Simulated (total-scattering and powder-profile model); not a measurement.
# When intensities mislead: texture in CaGa₂

CaGa₂ (space group P6₃/mmc, No. 194), with a = 4.443 Å and c = 7.388 Å (computed by DFT). The lines were simulated for X-rays of 0.7293 Å, once for crystallites that point in all directions alike and once for a sample with a preferred orientation. Lines that stand closer than their width are drawn as one, and each pattern is scaled to its own strongest.

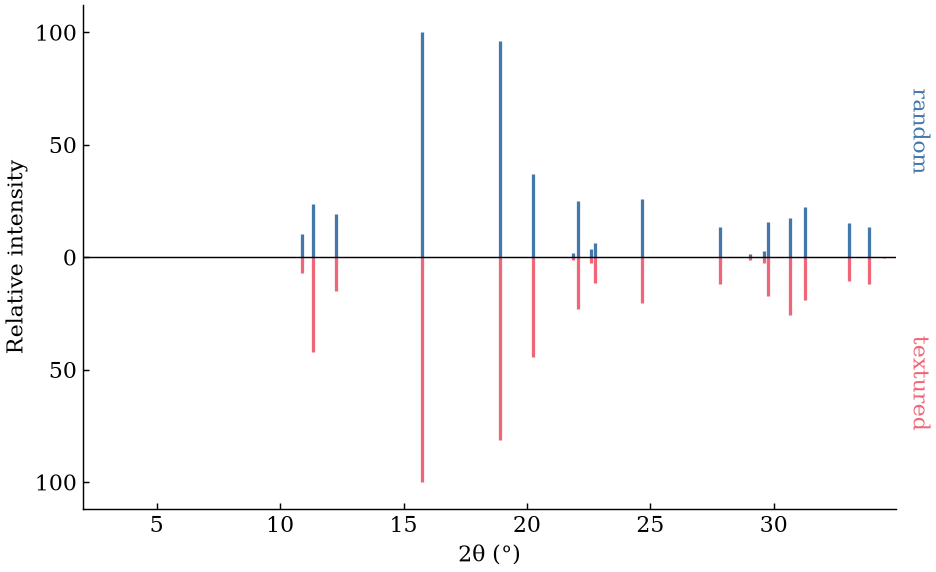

The clearest sign is the peak at 11.3°, (002): 24 % of the strongest in the random powder, 42 % in the textured one. The texture follows the March–Dollase function with parameter 1.5, over 1: crystallites lie mostly with (010) planes standing on the sample's surface, as needles do, and reflections of planes near to (010) lose. Positions don't change, so such a pattern still fits the lattice but not the intensities that the structure alone would give. The run says nothing on whether this crystal structure is the stable one.
